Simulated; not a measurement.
# SiCF+ (singlet): inputs that go wrong

2 inputs are run for SiCF+ (singlet) as typed; the log has to tell whether the result can be used and what must change.

Program: an electronic-structure code, Gaussian basis. Level of theory: the settings change from run to run. These are calculated values, not measurements.

28 further runs of the same task are left out: 8 for a known fault of the program, 11 that didn't finish, 9 set aside as unsound or not needed.

**1. The geometry**

The geometry is a PBE0/def2-TZVP stationary point (not a proven minimum) of the parent state, kept for this charge and spin.

3 atoms, charge 1, spin multiplicity 1.

Atoms are counted from 1 here; the program's logs count them from 0.

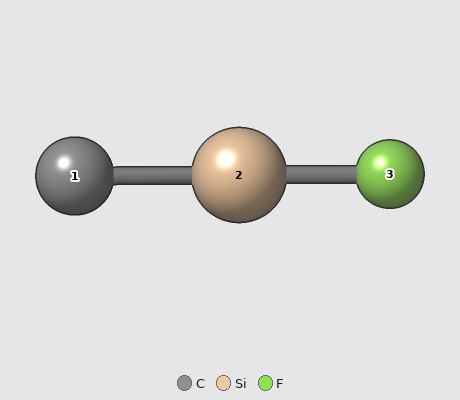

The structure; carbon grey, silicon light orange, fluorine green; atoms are numbered from 1 in the order of the file.

**2. Attempt 1**

Input file in.yaml:

```yaml
crystal:
  periodic: [false, false, false]
  atoms:
    - {symbol: C, position_ang: [0.000000, 0.000000, 1.682800]}
    - {symbol: Si, position_ang: [0.000000, 0.000000, -0.047400]}
    - {symbol: F, position_ang: [0.000000, 0.000000, -1.635400]}
basis:
  gaussian: {orbitals: 6-31G}
total_charge: 1
magnetization: {spin_polarized: false}
correlation: {method: ccsd_t, frozen_orbitals: {C: 9}}
```

Started as:

```console
> dft run in.yaml --threads 1 --pin off --events-out ev --progress --plain --max-ram 2393MiB
```

The log of the run:

```text
Functional definition: HF
  name "HF"
  cite "Fock, Z. Phys. 61, 126 (1930) doi:10.1007/BF01340294"
  parent pbe
  exchange = exact_x
  correlation = 0
Error: "frozen_orbitals" has no count for Si
```

It took 0.03 s on 1 thread of Arm Neoverse V2, shared host.

What is wrong: The run was refused. The frozen-orbital counts are incomplete or too large. To mend it, leave frozen_orbitals out, or give each element a count that its core has.

**3. Attempt 2**

Input file in.yaml:

```yaml
crystal:
  periodic: [false, false, false]
  atoms:
    - {symbol: C, position_ang: [0.000000, 0.000000, 1.682800]}
    - {symbol: Si, position_ang: [0.000000, 0.000000, -0.047400]}
    - {symbol: F, position_ang: [0.000000, 0.000000, -1.635400]}
basis:
  gaussian: {orbitals: STO-3G}
total_charge: 1
correlation: {active_space: {window: {electrons: 2, orbitals: 2}, places: [1, 2]}}
```

The command is unchanged.

The log of the run:

```text
Error: invalid value for `correlation.active_space`: name one of window, places and ras
```

It took 0.03 s on 1 thread of Arm Neoverse V2, shared host.

Diagnosis: The run was refused. The active space is defined twice. Fix: keep one definition.

**4. Summary**

```tsv
attempt	level	ended	cause	time
1	CCSD(T) on RHF/6-31G	refused	the frozen-orbital counts are incomplete or too large	0.03 s
2	CASSCF(2,2)/STO-3G	refused	the active space is defined twice	0.03 s
```

2 refused.
